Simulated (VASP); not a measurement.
# Which magnetic order does NaFeO2 take?

Aim: compare collinear orders of NaFeO2. The start is a cell from a database of measured crystal structures.

Main program and level: VASP 6.6.1; PBE, DFT+U (Fe d 4.5 eV), spin-polarised, from parallel moments; plane waves and PAW (Na_pv, Fe, O), in the first sound run; inputs show where later runs differ.

The database entry behind the starting cell differs from later determinations by our own check (an axis about 1.0 % short against later determinations), so it need not match the best structure at ambient conditions.

### Step 1. Starting point

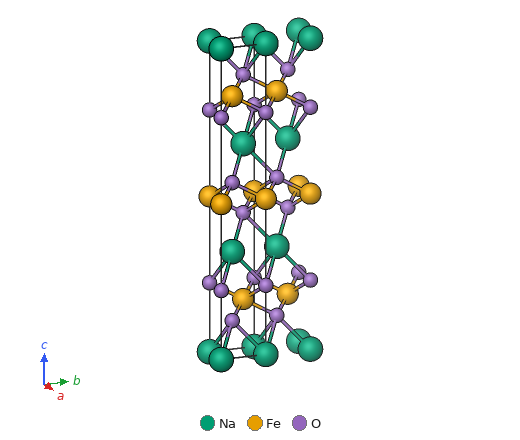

Start, viewed slightly off an axis; sodium teal, iron orange, oxygen purple. 1×2×1 cells are drawn. This picture shows the conventional cell, with its axes. Bonds to atoms that aren't drawn are left out. Some periodic images of atoms are drawn too.

### Step 2. Magnetic order, 4 atoms, start order ferro

Each run starts from other signs of the moments at the same geometry and cutoff; gentle mixing helps it keep them. Any wave vector in a name is a fraction of the reciprocal vectors of the first cell as typed.

File INCAR:

```
SYSTEM = NaFeO2
PREC = Accurate
ENCUT = 480
EDIFF = 1E-06
NELM = 150
ISMEAR = -1
SIGMA = 0.05
LREAL = .FALSE.
ALGO = Normal
GGA = PE
NBANDS = 20
ISPIN = 2
MAGMOM = 0 4 0 0
LDAU = .TRUE.
LDAUTYPE = 2
LDAUL = -1 2 -1
LDAUU = 0 4.5 0
LDAUJ = 0 0 0
LDAUPRINT = 1
LASPH = .TRUE.
LMAXMIX = 4
LORBIT = 11
LWAVE = .FALSE.
LCHARG = .TRUE.
KPAR = 4
AMIX = 0.2
BMIX = 1E-04
AMIX_MAG = 0.8
BMIX_MAG = 1E-04
```

File POSCAR:

```
NaFeO2
1.0
    1.5093688722      0.8714345246      5.3113564630
   -1.5093688722      0.8714345246      5.3113564630
    0.0000000000     -1.7428690493      5.3113564630
Na Fe O
1 1 2
Direct
    0.0000000000      0.0000000000      0.0000000000
    0.5000000000      0.5000000000      0.5000000000
    0.7780000000      0.7780000000      0.7780000000
    0.2220000000      0.2220000000      0.2220000000
```

File KPOINTS:

```
Automatic mesh
0
Gamma
10 10 10
0 0 0
```

Potentials, in the order of the species: Na_pv, Fe and O (PBE family, release 64).

Started as:

```sh
$ mpirun -np 4 vasp_std
```

What it wrote:

```text
[banner, memory and clock lines left out]
running    4 mpi-ranks, on    1 nodes
 distrk:  each k-point on    1 cores,    4 groups
 distr:  one band on    1 cores,    1 groups

 POSCAR found type information on POSCAR NaFeO
 POSCAR found :  3 types and       4 ions
 LDA part: xc-table for (Slater+PW92), standard interpolation
 POSCAR, INCAR and KPOINTS ok, starting setup
 FFT: planning ... GRIDC
 FFT: planning ... GRID_SOFT
 FFT: planning ... GRID
 WAVECAR not read
 entering main loop
       N       E                     dE             d eps       ncg     rms          rms(c)
DAV:   1     0.266720683161E+03    0.26672E+03   -0.12993E+04  9396   0.156E+03
DAV:   2     0.145484687146E+01   -0.26527E+03   -0.24699E+03  9716   0.402E+02
DAV:   3    -0.286911877038E+02   -0.30146E+02   -0.29511E+02 10744   0.147E+02
DAV:   4    -0.295052069356E+02   -0.81402E+00   -0.81234E+00 10576   0.255E+01
DAV:   5    -0.295214261452E+02   -0.16219E-01   -0.16217E-01 10812   0.361E+00    0.319E+01
DAV:   6    -0.233301111214E+02    0.61913E+01   -0.12491E+01 13256   0.585E+01    0.335E+01
DAV:   7    -0.225656854115E+02    0.76443E+00   -0.50268E+00 14404   0.346E+01    0.304E+01
DAV:   8    -0.227840316052E+02   -0.21835E+00   -0.10437E+00 13044   0.213E+01    0.156E+01
DAV:   9    -0.231721112730E+02   -0.38808E+00   -0.87805E+00 13320   0.641E+01    0.243E+01
DAV:  10    -0.225636134863E+02    0.60850E+00   -0.49599E+00 12452   0.405E+01    0.103E+00
DAV:  11    -0.225878680225E+02   -0.24255E-01   -0.21559E-01  9928   0.371E+00    0.825E-01
DAV:  12    -0.225856401548E+02    0.22279E-02   -0.44817E-02 13612   0.415E+00    0.356E-01
DAV:  13    -0.225865585794E+02   -0.91842E-03   -0.48858E-03 11112   0.597E-01    0.292E-01
DAV:  14    -0.225859456995E+02    0.61288E-03   -0.49040E-03 12936   0.136E+00    0.190E-01
DAV:  15    -0.225860494882E+02   -0.10379E-03   -0.43390E-04 11528   0.268E-01    0.734E-02
DAV:  16    -0.225860519597E+02   -0.24715E-05   -0.62685E-05 12036   0.159E-01    0.218E-02
DAV:  17    -0.225860508260E+02    0.11337E-05   -0.11006E-05 11992   0.314E-02    0.712E-03
DAV:  18    -0.225860506807E+02    0.14525E-06   -0.68810E-07  5704   0.843E-03
   1 F= -.22586051E+02 E0= -.22586051E+02  d E =-.446378E-08  mag=     5.0001
```

It took 2.5 min on 4 MPI ranks of Intel Xeon Platinum 8375C at 2.90GHz (Ice Lake), shared host; peak memory 1.5 GiB; 9.7 min of CPU time.

The logs omit lines about the potential files and the build; timing stands in the text.

OUTCAR, selected parts (step 2):

```text
ion  position               nearest neighbor table
   1  0.000  0.000  0.000-
   2  0.500  0.500  0.500-   4 1.95   3 1.95   4 1.95   4 1.95   3 1.95   3 1.95
   3  0.778  0.778  0.778-   2 1.95   2 1.95   2 1.95
   4  0.222  0.222  0.222-   2 1.95   2 1.95   2 1.95

  LATTYP: Found a trigonal (rhomboedric) cell.
 ALAT       =     5.5900000000
 COS(alpha) =     0.8541866934

 Subroutine GETGRP returns: Found 12 space group operations
 (whereof 12 operations were pure point group operations)

The static configuration has the point symmetry D_3d.

 Found    116 irreducible k-points:

   k-points           NKPTS =    116   k-points in BZ     NKDIM =    116   number of bands    NBANDS=     20

   dimension x,y,z NGX =    40 NGY =   40 NGZ =   40
   dimension x,y,z NGXF=    80 NGYF=   80 NGZF=   80

   ENCUT  =  480.0 eV  35.28 Ry    5.94 a.u.   9.99  9.99  9.99*2*pi/ulx,y,z

   NELECT =      27.0000    total number of electrons

 k-points in reciprocal lattice and weights: Automatic mesh
   0.00000000  0.00000000  0.00000000       0.001
   0.10000000  0.00000000  0.00000000       0.006
   0.20000000  0.00000000  0.00000000       0.006
   0.30000000 -0.00000000 -0.00000000       0.006
   0.40000000 -0.00000000  0.00000000       0.006
   0.50000000 -0.00000000  0.00000000       0.003
   0.10000000  0.10000000  0.00000000       0.006
   0.20000000  0.10000000  0.00000000       0.012
   0.30000000  0.10000000  0.00000000       0.012
[...]
-0.40000000  0.50000000  0.40000000       0.006
   0.50000000  0.50000000  0.50000000       0.001

atom =   2  type =  2  l = 2

 onsite density matrix

spin component  1

  1.0381 -0.0000  0.0000  0.0523  0.0000
 -0.0000  1.0402 -0.0000 -0.0000  0.0523
  0.0000 -0.0000  0.9829  0.0000 -0.0000
  0.0523 -0.0000  0.0000  1.0402  0.0000
  0.0000  0.0523 -0.0000  0.0000  1.0381

spin component  2

  0.1800  0.0000  0.0000  0.1217 -0.0000
  0.0000  0.2046 -0.0000  0.0000  0.1217
  0.0000 -0.0000  0.0739  0.0000 -0.0000
  0.1217  0.0000  0.0000  0.2046 -0.0000
 -0.0000  0.1217 -0.0000 -0.0000  0.1800

 occupancies and eigenvectors

  o =  0.0700  v =  0.0000  0.0000  0.0000  0.0000  0.0000  0.0000  0.6707 -0.0000  0.0000 -0.7418      0.0000  0.0000  0.0000  0.0000  0.0000  0.0000  0.0000  0.0000  0.0000  0.0000
  o =  0.0700  v =  0.0000  0.0000  0.0000  0.0000  0.0000 -0.7418  0.0000  0.0000  0.6707 -0.0000      0.0000  0.0000  0.0000  0.0000  0.0000  0.0000  0.0000  0.0000  0.0000  0.0000
  o =  0.0739  v =  0.0000  0.0000  0.0000  0.0000  0.0000  0.0000  0.0000  1.0000  0.0000 -0.0000      0.0000  0.0000  0.0000  0.0000  0.0000  0.0000  0.0000  0.0000  0.0000  0.0000
  o =  0.3147  v =  0.0000  0.0000  0.0000  0.0000  0.0000  0.0000  0.7418 -0.0000  0.0000  0.6707      0.0000  0.0000  0.0000  0.0000  0.0000  0.0000  0.0000  0.0000  0.0000  0.0000
  o =  0.3147  v =  0.0000  0.0000  0.0000  0.0000  0.0000 -0.6707  0.0000 -0.0000 -0.7418  0.0000      0.0000  0.0000  0.0000  0.0000  0.0000  0.0000  0.0000  0.0000  0.0000  0.0000
  o =  0.9829  v =  0.0000 -0.0000  1.0000 -0.0000  0.0000  0.0000  0.0000  0.0000  0.0000  0.0000      0.0000  0.0000  0.0000  0.0000  0.0000  0.0000  0.0000  0.0000  0.0000  0.0000
  o =  0.9868  v =  0.0000 -0.6999 -0.0000 -0.0000  0.7142  0.0000  0.0000  0.0000  0.0000  0.0000      0.0000  0.0000  0.0000  0.0000  0.0000  0.0000  0.0000  0.0000  0.0000  0.0000
  o =  0.9868  v =  0.7142  0.0000  0.0000 -0.6999 -0.0000  0.0000  0.0000  0.0000  0.0000  0.0000      0.0000  0.0000  0.0000  0.0000  0.0000  0.0000  0.0000  0.0000  0.0000  0.0000
  o =  1.0915  v =  0.0000  0.7142 -0.0000  0.0000  0.6999  0.0000  0.0000  0.0000  0.0000  0.0000      0.0000  0.0000  0.0000  0.0000  0.0000  0.0000  0.0000  0.0000  0.0000  0.0000
  o =  1.0915  v = -0.6999  0.0000 -0.0000 -0.7142  0.0000  0.0000  0.0000  0.0000  0.0000  0.0000      0.0000  0.0000  0.0000  0.0000  0.0000  0.0000  0.0000  0.0000  0.0000  0.0000

 average (electrostatic) potential at core
       1 -45.0540       2 -47.0957       3 -70.4591       4 -70.4591

 E-fermi :   4.7512

 spin component 1
 k-point     1 :       0.0000    0.0000    0.0000
  band No.  band energies     occupation
    ...
     12       1.9421      1.00000
     13       2.1731      1.00000
     14       2.1731      1.00000
     15       3.8151      1.00000
     16       3.8151      1.00000
     17       6.6924      0.00000
     18      11.2010      0.00000
     19      13.1209      0.00000
     20      19.5189      0.00000

 k-point     2 :       0.1000    0.0000    0.0000
  band No.  band energies     occupation
    ...
     12       1.7566      1.00000
     13       2.0560      1.00000
     14       2.0810      1.00000
     15       3.5161      1.00000
     16       3.7809      1.00000
     17       7.1246      0.00000
     18      11.4564      0.00000
     19      13.3787      0.00000
     20      18.4122      0.00000

 k-point     3 :       0.2000    0.0000    0.0000
  band No.  band energies     occupation
    ...
     12       1.1199      1.00000
     13       1.7623      1.00000
     14       2.3070      1.00000
     15       2.7312      1.00000
     16       3.7486      1.00000
     17       8.0918      0.00000
     18      11.9562      0.00000
     19      14.0547      0.00000
     20      16.6133      0.00000

 k-point     4 :       0.3000   -0.0000   -0.0000
  band No.  band energies     occupation
    ...
     12       0.5270      1.00000
     13       1.2312      1.00000
     14       1.9014      1.00000
     15       2.6157      1.00000
     16       3.7811      1.00000
     17       9.2207      0.00000
     18      12.2575      0.00000
     19      14.7172      0.00000
     20      15.0777      0.00000

 k-point     5 :       0.4000   -0.0000    0.0000
  band No.  band energies     occupation
    ...
     12      -0.3027      1.00000
     13       0.6748      1.00000
     14       1.4795      1.00000
     15       2.8567      1.00000
     16       3.8365      1.00000
     17      10.3761      0.00000
     18      12.1772      0.00000
     19      13.8958      0.00000
     20      14.8114      0.00000

 k-point     6 :       0.5000   -0.0000    0.0000
  band No.  band energies     occupation
    ...
     12      -0.3178      1.00000
     13       0.4137      1.00000
     14       1.3386      1.00000
     15       2.9576      1.00000
     16       3.8611      1.00000
     17      11.2480      0.00000
     18      11.7422      0.00000
     19      13.4239      0.00000
     20      14.6641      0.00000

  Total        5.3383300      5.3383300      4.9926388     -0.0000000     -0.0000000      0.0000000
  in kB      204.0464978    204.0464978    190.8331755     -0.0000000     -0.0000000      0.0000000
  external PRESSURE =     199.6420570 kB  Pullay stress =       0.0000000 kB

  energy-cutoff  :      480.00
  volume of cell :       41.92
      direct lattice vectors                 reciprocal lattice vectors
     1.509368872  0.871434525  5.311356463     0.331264285  0.191255524  0.062758607
    -1.509368872  0.871434525  5.311356463    -0.331264285  0.191255524  0.062758607
     0.000000000 -1.742869049  5.311356463     0.000000000 -0.382511048  0.062758607

 POSITION                                       TOTAL-FORCE (eV/Angst)
 -----------------------------------------------------------------------------------
      0.00000      0.00000      0.00000         0.000000      0.000000      0.000000
      0.00000     -0.00000      7.96703        -0.000000      0.000000     -0.000000
      0.00000     -0.00000     12.39671        -0.000000      0.000000     -3.807359
      0.00000     -0.00000      3.53736        -0.000000     -0.000000      3.807359
 -----------------------------------------------------------------------------------
    total drift:                               -0.000000      0.000000      0.000000

  FREE ENERGIE OF THE ION-ELECTRON SYSTEM (eV)
  ---------------------------------------------------
  free  energy   TOTEN  =       -22.5860506807 eV

  energy  without entropy=      -22.5860506763  energy(sigma->0) =      -22.58605068

 total charge
# of ion       s       p       d       tot
------------------------------------------
    1        0.063   5.996   0.000   6.059
    2        0.426   0.668   5.948   7.042
    3        1.565   3.523   0.000   5.088
    4        1.565   3.523   0.000   5.088
--------------------------------------------------
tot          3.619  13.711   5.948  23.277

 magnetization (x)
# of ion       s       p       d       tot
------------------------------------------
    1        0.004   0.003   0.000   0.007
    2        0.026   0.037   4.286   4.350
    3        0.018   0.252   0.000   0.271
    4        0.018   0.252   0.000   0.271
--------------------------------------------------
tot          0.067   0.545   4.286   4.898

[... 6 further parts left out ...]
```

The cell holds one magnetic atom, so no antiferromagnetic order fits into it. The gap is read on the k-mesh alone, so it is an upper bound where the band edges lie off the mesh.

This step gave:

- electronic steps: 18
- electrons: 27
- free energy (TOTEN): -22.59 eV
- Fermi energy: 4.751 eV
- moment of the cell, from the last line of the log: 5 μB
- metallic: no
- gap on the k-mesh: 1.716 eV
- least direct gap on the k-mesh: 1.716 eV

Spin moment in the PAW sphere by atom:

```csv
atom,spin moment in the PAW sphere (μB)
Na1,0.01
Fe2,4.35
O3,0.27
O4,0.27
```

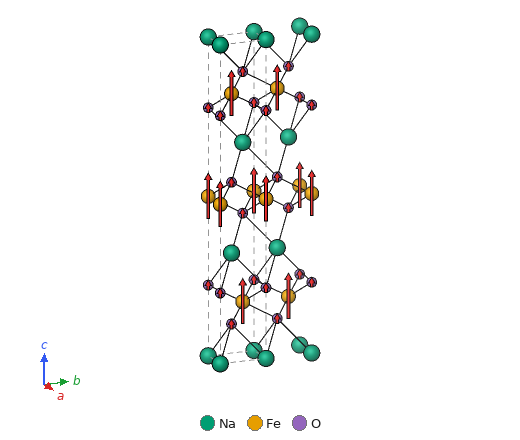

Spin moment in the PAW sphere as arrows, the longest 4.35 μB. Up and down stand for the sign. Arrows give size and sign along the axis of quantisation, drawn up and down the page. Each arrow also spans its atom, so small moments look longer than they are. Bonds to atoms that aren't drawn are left out. 1×2×1 conventional cells are drawn. Some periodic images of atoms are drawn too.

Force by atom:

```csv
atom,x (eV/Å),y (eV/Å),z (eV/Å),size
Na1,0.00,0.00,0.00,0.00
Fe2,0.00,0.00,0.00,0.00
O3,0.00,0.00,-3.81,3.81
O4,0.00,0.00,3.81,3.81
```

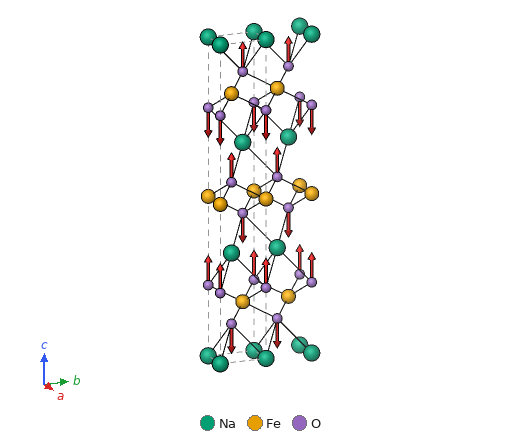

Force as arrows, the longest 3.81 eV/Å. Bonds to atoms that aren't drawn are left out. 1×2×1 conventional cells are drawn. Some periodic images of atoms are drawn too.

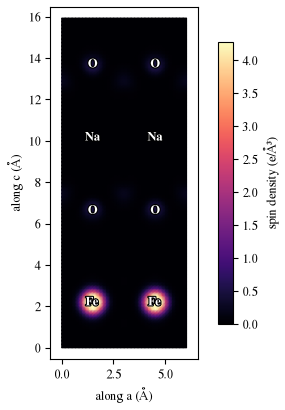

Spin density in the ac plane of the conventional cell at fractional y = 0.000, with atoms of Na and Fe and O within 0.2 Å of it. The map starts off the cell's origin, so that atoms lie inside it.

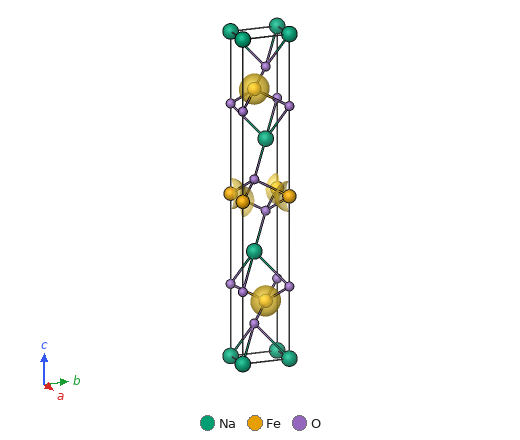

Surface of spin density = 0.61 e/Å³, which holds about 70 % of the integral of its size. Bonds to atoms that aren't drawn are left out.

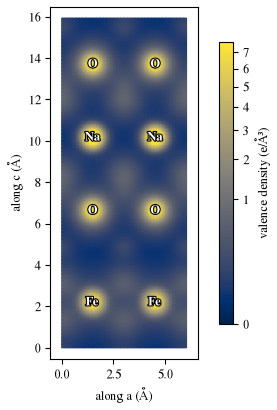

Valence density in the ac plane of the conventional cell at fractional y = 0.000, with atoms of Na and Fe and O within 0.2 Å of it. It is the smooth field of the valence electrons, not physical close to the nuclei. The map starts off the cell's origin, so that atoms lie inside it. The colour scale is stretched toward low values.

The largest moment at the end is 4.35 μB, and the moments of the cell sum to 5.00 μB.

### Step 3. Magnetic order, 8 atoms, start order antiferro q=(0,1/2,1/2)

This step: PBE, DFT+U (Fe d 4.5 eV), spin-polarised, from moments of both signs; plane waves and PAW (Na_pv, Fe, O) (VASP 6.6.1).

System of this step: NaFeO2. The structure is trigonal, space group R-3m (No. 166). The conventional cell has a = 3.019 Å, b = 3.019 Å, c = 15.934 Å, α = 90.00°, β = 90.00°, γ = 120.00°. Na has 6 O at 2.49 Å nearest. Fe has 6 O at 1.95 Å nearest. Nearest to O lie 3 Fe at 1.95 Å and 3 Na at 2.49 Å. Farther neighbours and most contacts between anions are not listed.

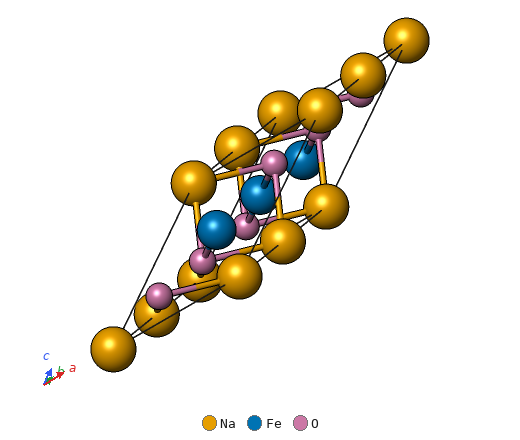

The cell of this step (sodium orange, iron blue, oxygen pink). Bonds to atoms that aren't drawn are left out. Some periodic images of atoms are drawn too.

INCAR: that of step 2 with these lines changed.

```diff
@@ -10,5 +10,5 @@
 GGA = PE
-NBANDS = 20
+NBANDS = 36
 ISPIN = 2
-MAGMOM = 0 4 0 0
+MAGMOM = 0 0 4 -4 0 0 0 0
 LDAU = .TRUE.
```

File POSCAR:

```
NaFeO2
1.0
    1.5093688722      0.8714345246      5.3113564630
   -3.0187377444      1.7428690492     10.6227129260
   -1.5093688722     -0.8714345247     10.6227129260
Na Fe O
2 2 4
Direct
    0.0000000000      0.0000000000      0.0000000000
    0.0000000000      0.5000000000      0.0000000000
    0.5000000000      0.0000000000      0.5000000000
    0.5000000000      0.5000000000      0.5000000000
    0.7780000000      0.0000000000      0.7780000000
    0.7780000000      0.5000000000      0.7780000000
    0.2220000000      0.0000000000      0.2220000000
    0.2220000000      0.5000000000      0.2220000000
```

File KPOINTS:

```
Automatic mesh
0
Gamma
10 5 10
0 0 0
```

Started as:

```sh
$ mpirun -np 4 vasp_std
```

What it wrote:

```text
[banner, memory and clock lines left out]
running    4 mpi-ranks, on    1 nodes
[...]
LDA part: xc-table for (Slater+PW92), standard interpolation
|                                                                             |
|           W    W    AA    RRRRR   N    N  II  N    N   GGGG   !!!           |
|           W    W   A  A   R    R  NN   N  II  NN   N  G    G  !!!           |
|           W    W  A    A  R    R  N N  N  II  N N  N  G       !!!           |
|           W WW W  AAAAAA  RRRRR   N  N N  II  N  N N  G  GGG   !            |
|           WW  WW  A    A  R   R   N   NN  II  N   NN  G    G                |
|           W    W  A    A  R    R  N    N  II  N    N   GGGG   !!!           |
|                                                                             |
|     Your reciprocal lattice and k-lattice belong to different lattice       |
|     classes:                                                                |
|                                                                             |
|        The reciprocal lattice is simple monoclinic,                         |
|        whereas your k-lattice is rhombohedral (trigonal).                   |
|                                                                             |
|     Results are often still useful ...                                      |
|                                                                             |

 POSCAR, INCAR and KPOINTS ok, starting setup
[...]
entering main loop
       N       E                     dE             d eps       ncg     rms          rms(c)
DAV:   1     0.672141764699E+03    0.67214E+03   -0.24998E+04 23272   0.180E+03
DAV:   2     0.616356316721E+02   -0.61051E+03   -0.57635E+03 23160   0.489E+02
DAV:   3    -0.523543322909E+02   -0.11399E+03   -0.11027E+03 27364   0.215E+02
DAV:   4    -0.589207242439E+02   -0.65664E+01   -0.65206E+01 25892   0.556E+01
[...]
DAV:  15    -0.453382123320E+02   -0.67896E-03   -0.12704E-03 30816   0.381E-01    0.342E-01
DAV:  16    -0.453380831617E+02    0.12917E-03   -0.66656E-04 30712   0.510E-01    0.888E-02
DAV:  17    -0.453380772031E+02    0.59586E-05   -0.13388E-04 29340   0.190E-01    0.468E-02
 hard stop encountered!  aborting job ...
|                                                                             |
|           W    W    AA    RRRRR   N    N  II  N    N   GGGG   !!!           |
|           W    W   A  A   R    R  NN   N  II  NN   N  G    G  !!!           |
|           W    W  A    A  R    R  N N  N  II  N N  N  G       !!!           |
|           W WW W  AAAAAA  RRRRR   N  N N  II  N  N N  G  GGG   !            |
|           WW  WW  A    A  R   R   N   NN  II  N   NN  G    G                |
|           W    W  A    A  R    R  N    N  II  N    N   GGGG   !!!           |
|                                                                             |
|     The electronic self-consistency was not achieved in the given           |
|     number of steps (NELM). The forces and other quantities evaluated       |
|     might not be reliable so examine the results carefully. If you find     |
|     spurious results, we suggest increasing NELM, if you were close to      |
|     convergence or switching to a different ALGO or adjusting the           |
|     density mixing parameters otherwise.                                    |
|                                                                             |

 soft stop encountered!  aborting job ...
```

It took 26 min on 4 MPI ranks.

The run was stopped at its time limit, and its numbers are not used.

(Continued in part 2 of 2.)

[Lines on the potential files, build, host, timing and source positions are cut from VASP's logs without a mark.]

[Logs are printed without paths, hosts, clocks, repeated set-up lines and the standing remarks that a program may print on its own settings, such as how far it seeks lower states.]

[Hosts, paths, dates, database ids (printed as entryN), source tags and the programs' standing remarks are cut or masked in the printed files.]

[Runs that stopped without an error message from VASP are left out.]

[In band tables of VASP the shares of atoms and orbitals are scaled to a sum of 1 inside the atoms' spheres.]
